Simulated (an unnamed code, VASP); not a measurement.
# Cross-check of MgCd6Sn between VASP and the unnamed code

One calculation is typed for both programs; each brings its own data sets and cutoff. How far apart do they land? The cell is invented: Sites of the MgCd3 structure (space group 139) filled with other elements, volume scaled by an estimate. It may not be a known or stable phase.

Program: the unnamed code. Level of theory: plane waves, with VASP 6.6.1 beside it; relaxation of cell and atoms at PBEsol. Results are calculated unless marked as measured.

## Step 1: Starting point

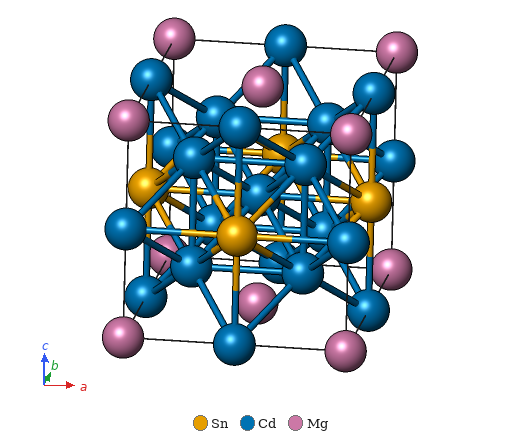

Start, viewed slightly off an axis; tin orange, cadmium blue, magnesium pink. This picture shows the conventional cell, with its axes. Some periodic images of atoms are drawn too.

Coordinates:

```
Sn Cd Mg
1.0
     3.11695   -4.42700    0.00000
     3.11695    4.42700    0.00000
     0.00000    0.00000    6.23389
Sn Cd Mg
1 6 1
Direct
  0.50000 0.50000 0.50000
  0.00000 0.00000 0.50000
  0.50000 0.50000 0.00000
  0.50000 0.00000 0.75000
  0.00000 0.50000 0.25000
  0.50000 0.00000 0.25000
  0.00000 0.50000 0.75000
  0.00000 0.00000 0.00000
```

## Step 2: VASP: relaxation of cell and atoms, PBEsol

The relaxed volume is the usual yardstick between codes: its relative difference is about their pressure difference at one cell divided by the bulk modulus.

Lines of VASP's logs that name or quote its potential files are left out.

INCAR reads:

```
SYSTEM = MgCd6Sn
PREC = Accurate
ENCUT = 360
EDIFF = 1E-06
NELM = 120
ISMEAR = 0
SIGMA = 0.1
LREAL = .FALSE.
ALGO = Normal
GGA = PS
NBANDS = 48
LORBIT = 11
LWAVE = .FALSE.
LCHARG = .FALSE.
KPAR = 3
IBRION = 2
NSW = 40
ISIF = 3
EDIFFG = -0.02
POTIM = 0.4
```

POSCAR reads:

```
MgCd6Sn
1.0
    3.1169470000     -4.4269980000      0.0000000000
    3.1169470000      4.4269980000      0.0000000000
    0.0000000000      0.0000000000      6.2338930000
Sn Cd Mg
1 6 1
Direct
    0.5000000000      0.5000000000      0.5000000000
    0.0000000000      0.0000000000      0.5000000000
    0.5000000000      0.5000000000      0.0000000000
    0.5000000000      0.0000000000      0.7500000000
    0.0000000000      0.5000000000      0.2500000000
    0.5000000000      0.0000000000      0.2500000000
    0.0000000000      0.5000000000      0.7500000000
    0.0000000000      0.0000000000      0.0000000000
```

KPOINTS reads:

```
Automatic mesh
0
Gamma
4 4 3
0 0 0
```

The projector-augmented-wave data sets are Sn, Cd and Mg (PBE family, release 64).

Launch:

```console
> mpirun -np 3 vasp_std
```

Numbers of over 12 decimals in the logs are rounded to 6 here.

Output:

```text
[banner, memory and clock lines left out]
running    3 mpi-ranks, on    1 nodes
 distrk:  each k-point on    1 cores,    3 groups
 distr:  one band on    1 cores,    1 groups

 POSCAR found type information on POSCAR SnCdMg
 POSCAR found :  3 types and       8 ions
|                                                                             |
|               ----> ADVICE to this user running VASP <----                  |
|                                                                             |
|     You enforced a specific xc type in the INCAR file but a different       |
|     [... a line on the potential file left out ...]
|     I HOPE YOU KNOW WHAT YOU ARE DOING!                                     |
|                                                                             |

 LDA part: xc-table for (Slater+PW92), standard interpolation
 POSCAR, INCAR and KPOINTS ok, starting setup
 FFT: planning ... GRIDC
 FFT: planning ... GRID_SOFT
 FFT: planning ... GRID
 WAVECAR not read
 entering main loop
       N       E                     dE             d eps       ncg     rms          rms(c)
DAV:   1     0.478813102095E+03    0.47881E+03   -0.32540E+04  1384   0.118E+03
DAV:   2     0.367337226575E+01   -0.47514E+03   -0.46123E+03  1440   0.358E+02
DAV:   3    -0.138850176869E+02   -0.17558E+02   -0.17344E+02  1544   0.750E+01
DAV:   4    -0.139761612862E+02   -0.91144E-01   -0.91110E-01  1416   0.447E+00
DAV:   5    -0.139765501142E+02   -0.38883E-03   -0.38881E-03  1520   0.290E-01    0.827E+00
DAV:   6    -0.132138266493E+02    0.76272E+00   -0.22300E+00  1544   0.116E+01    0.704E+00
DAV:   7    -0.131723615419E+02    0.41465E-01   -0.22077E-01  1464   0.217E+00    0.403E+00
DAV:   8    -0.131575731831E+02    0.14788E-01   -0.17422E-02  1416   0.108E+00    0.195E-01
DAV:   9    -0.131571113385E+02    0.46184E-03   -0.20724E-03  1536   0.341E-01    0.671E-02
DAV:  10    -0.131571252578E+02   -0.13919E-04   -0.14863E-04  1488   0.690E-02    0.287E-02
DAV:  11    -0.131571291012E+02   -0.38434E-05   -0.21476E-05  1488   0.326E-02    0.443E-03
DAV:  12    -0.131571290076E+02    0.93631E-07   -0.12251E-06   976   0.641E-03
   1 F= -.13157129E+02 E0= -.13146288E+02  d E =-.131571E+02
[...]
2 F= -.13284393E+02 E0= -.13280532E+02  d E =-.127264E+00
[...]
3 F= -.13434163E+02 E0= -.13432034E+02  d E =-.277034E+00
[...]
4 F= -.13435252E+02 E0= -.13434187E+02  d E =-.278123E+00
[...]
5 F= -.13435416E+02 E0= -.13434126E+02  d E =-.278287E+00
[...]
6 F= -.13442292E+02 E0= -.13441614E+02  d E =-.687622E-02
[...]
7 F= -.13442292E+02 E0= -.13441614E+02  d E =-.687623E-02
 curvature:  -0.87 expect dE=-0.104E-02 dE for cont linesearch -0.873E-08
 trial: gam= 0.13300 g(F)=  0.436E-04 g(S)=  0.114E-02 ort = 0.931E-05 (trialstep = 0.165E+01)
 search vector abs. value=  0.134E-02
 bond charge predicted
       N       E                     dE             d eps       ncg     rms          rms(c)
DAV:   1    -0.134625353351E+02   -0.20243E-01   -0.68227E-01  1504   0.542E+00    0.982E-01
DAV:   2    -0.134460464713E+02    0.16489E-01   -0.46459E-02  1448   0.183E+00    0.358E-01
DAV:   3    -0.134439625385E+02    0.20839E-02   -0.32915E-03  1488   0.364E-01    0.268E-01
DAV:   4    -0.134432312751E+02    0.73126E-03   -0.86127E-04  1464   0.206E-01    0.428E-02
DAV:   5    -0.134432156581E+02    0.15617E-04   -0.19768E-04  1480   0.111E-01    0.268E-02
DAV:   6    -0.134432155114E+02    0.14679E-06   -0.11242E-05  1424   0.170E-02    0.917E-03
DAV:   7    -0.134432147348E+02    0.77659E-06   -0.14838E-06   768   0.924E-03
   8 F= -.13443215E+02 E0= -.13442373E+02  d E =-.922493E-03
 trial-energy change:   -0.000922  1 .order   -0.000909   -0.001959    0.000140
 step:   1.5401(harm=  1.5364)  dis= 0.00147  next Energy=   -13.443219 (dE=-0.927E-03)
 reached required accuracy - stopping structural energy minimisation
```

Hardware: 3 MPI ranks of Intel Xeon 6975P-C (Granite Rapids), shared host.

OUTCAR, selected parts (step 2):

```text
ion  position               nearest neighbor table
   1  0.500  0.500  0.500-   3 3.12   3 3.12   2 3.12   2 3.12   6 3.12   7 3.12   4 3.12   4 3.12
                             6 3.12   5 3.12   7 3.12   5 3.12
   2  0.000  0.000  0.500-   8 3.12   8 3.12   1 3.12   1 3.12   7 3.12   4 3.12   5 3.12   5 3.12
                             7 3.12   4 3.12   6 3.12   6 3.12
   3  0.500  0.500  0.000-   1 3.12   1 3.12   8 3.12   8 3.12   7 3.12   4 3.12   5 3.12   4 3.12
                             6 3.12   5 3.12   7 3.12   6 3.12
   4  0.500  0.000  0.750-   6 3.12   6 3.12   7 3.12   7 3.12   2 3.12   8 3.12   3 3.12   1 3.12
                             3 3.12   2 3.12   8 3.12   1 3.12
   5  0.000  0.500  0.250-   7 3.12   7 3.12   6 3.12   6 3.12   2 3.12   8 3.12   3 3.12   2 3.12
                             8 3.12   1 3.12   3 3.12   1 3.12
   6  0.500  0.000  0.250-   4 3.12   4 3.12   5 3.12   5 3.12   2 3.12   8 3.12   3 3.12   1 3.12
                             3 3.12   2 3.12   8 3.12   1 3.12
   7  0.000  0.500  0.750-   5 3.12   5 3.12   4 3.12   4 3.12   2 3.12   8 3.12   3 3.12   2 3.12
                             8 3.12   1 3.12   3 3.12   1 3.12
   8  0.000  0.000  0.000-   2 3.12   2 3.12   3 3.12   3 3.12   6 3.12   7 3.12   4 3.12   5 3.12
                             7 3.12   4 3.12   6 3.12   5 3.12

  LATTYP: Found a base centered orthorhombic cell.
 ALAT       =     6.2338940000
 B/A-ratio  =     1.4202994148
 C/A-ratio  =     0.9999998396

 Subroutine GETGRP returns: Found  8 space group operations
 (whereof  8 operations were pure point group operations)

The static configuration has the point symmetry D_2h.

 Found     14 irreducible k-points:

   k-points           NKPTS =     14   k-points in BZ     NKDIM =     14   number of bands    NBANDS=     48

   dimension x,y,z NGX =    36 NGY =   36 NGZ =   40
   dimension x,y,z NGXF=    72 NGYF=   72 NGZF=   80

   ENCUT  =  360.0 eV  26.46 Ry    5.14 a.u.   8.38  8.38  9.64*2*pi/ulx,y,z

   NELECT =      78.0000    total number of electrons

 k-points in reciprocal lattice and weights: Automatic mesh
   0.00000000  0.00000000  0.00000000       0.021
   0.25000000 -0.00000000  0.00000000       0.083
   0.50000000 -0.00000000  0.00000000       0.042
   0.25000000  0.25000000  0.00000000       0.042
   0.50000000  0.25000000  0.00000000       0.083
  -0.25000000  0.25000000  0.00000000       0.042
   0.50000000  0.50000000  0.00000000       0.021
   0.00000000  0.00000000  0.33333333       0.042
   0.25000000 -0.00000000  0.33333333       0.167
[...]
-0.25000000  0.25000000  0.33333333       0.083
   0.50000000  0.50000000  0.33333333       0.042

 average (electrostatic) potential at core
       1 -45.7214       2 -38.5754       3 -38.6193       4 -38.6568       5 -38.6568
       6 -38.6568       7 -38.6568       8 -38.4450

 E-fermi :   3.3743

 k-point     1 :       0.0000    0.0000    0.0000
  band No.  band energies     occupation
    ...
     34       0.4998      2.00000
     35       0.7379      2.00000
     36       1.0045      2.00000
     37       2.0189      2.00000
     38       2.9009      2.00000
     39       4.3887      0.00000
     40       4.6113      0.00000
     41       4.7225      0.00000
     42       4.8217      0.00000
     43       5.0178      0.00000
    ...

 k-point     2 :       0.2500   -0.0000    0.0000
  band No.  band energies     occupation
    ...
     35       0.4278      2.00000
     36       1.6025      2.00000
     37       2.0763      2.00000
     38       2.2102      2.00000
     39       2.9188      2.00000
     40       4.2604      0.00000
     41       4.3988      0.00000
     42       5.1308      0.00000
     43       5.5802      0.00000
     44       5.8840      0.00000
    ...

 k-point     3 :       0.5000   -0.0000    0.0000
  band No.  band energies     occupation
    ...
     34      -0.3961      2.00000
     35       0.1736      2.00000
     36       0.2807      2.00000
     37       1.0198      2.00000
     38       1.1357      2.00000
     39       4.4219      0.00000
     40       4.4241      0.00000
     41       4.6756      0.00000
     42       4.8713      0.00000
     43       5.0758      0.00000
    ...

  Total       -0.0083899     -0.0251804     -0.0740173      0.0000000      0.0000000      0.0000000
  in kB       -0.0780750     -0.2343244     -0.6887925      0.0000000      0.0000000      0.0000000
  external PRESSURE =      -0.3337306 kB  Pullay stress =       0.0000000 kB

  energy-cutoff  :      360.00
  volume of cell :      172.17
      direct lattice vectors                 reciprocal lattice vectors
     3.086042767 -4.159902046  0.000000000     0.162019790 -0.120195138  0.000000000
     3.086042767  4.159902046  0.000000000     0.162019790  0.120195138  0.000000000
     0.000000000  0.000000000  6.705640578     0.000000000  0.000000000  0.149128184

 POSITION                                       TOTAL-FORCE (eV/Angst)
 -----------------------------------------------------------------------------------
      3.08604      0.00000      3.35282        -0.000000     -0.000000      0.000000
      3.08604     -4.15990      3.35282        -0.000000     -0.000000      0.000000
      3.08604      0.00000      0.00000         0.000000     -0.000000      0.000000
      4.62906      2.07995      5.10394        -0.000000      0.000000      0.011865
      4.62906     -2.07995      1.60170        -0.000000     -0.000000     -0.011865
      1.54302     -2.07995      1.60170        -0.000000      0.000000     -0.011865
      1.54302      2.07995      5.10394         0.000000      0.000000      0.011865
      3.08604     -4.15990      0.00000        -0.000000     -0.000000      0.000000
 -----------------------------------------------------------------------------------
    total drift:                                0.000000     -0.000000      0.000000

  FREE ENERGIE OF THE ION-ELECTRON SYSTEM (eV)
  ---------------------------------------------------
  free  energy   TOTEN  =       -13.4432147348 eV

  energy  without entropy=      -13.4415315451  energy(sigma->0) =      -13.44237314

 reached required accuracy - stopping structural energy minimisation

 total charge
# of ion       s       p       d       tot
------------------------------------------
    1        1.504   1.423   0.124   3.051
    2        0.534   0.298   9.470  10.302
    3        0.550   0.318   9.463  10.331
    4        0.546   0.309   9.465  10.320
    5        0.546   0.309   9.465  10.320
    6        0.546   0.309   9.465  10.320
    7        0.546   0.309   9.465  10.320
    8        0.188   0.127   0.017   0.333
--------------------------------------------------
tot          4.962   3.401  56.935  65.297

[... 3 further parts left out ...]
```

CONTCAR:

```
MgCd6Sn
   1.00000000000000
     3.0860427670926009   -4.1599020460829479    0.0000000000000000
     3.0860427670926009    4.1599020460829479    0.0000000000000000
     0.0000000000000000    0.0000000000000000    6.7056405775181807
  Sn              Cd              Mg
     1     6     1
Direct
     0.5000000000000000    0.5000000000000000    0.5000000000000000
     1.0000000000000000    0.0000000000000000    0.5000000000000000
     0.5000000000000000    0.5000000000000000    0.0000000000000000
     0.5000000000000000    1.0000000000000000    0.7611420420597687
     1.0000000000000000    0.5000000000000000    0.2388579579402313
     0.5000000000000000    0.0000000000000000    0.2388579579402313
     0.0000000000000000    0.5000000000000000    0.7611420420597687
     1.0000000000000000    0.0000000000000000    0.0000000000000000
```

(Part 1 of 2 ends here.)

[Lines on the potential files, build, host, timing and source positions are cut from VASP's logs without a mark.]

[Logs are printed without paths, hosts, clocks, repeated set-up lines and the standing remarks that a program may print on its own settings, such as how far it seeks lower states.]

[Hosts, paths, dates, database ids (printed as entryN), source tags and the programs' standing remarks are cut or masked in the printed files.]
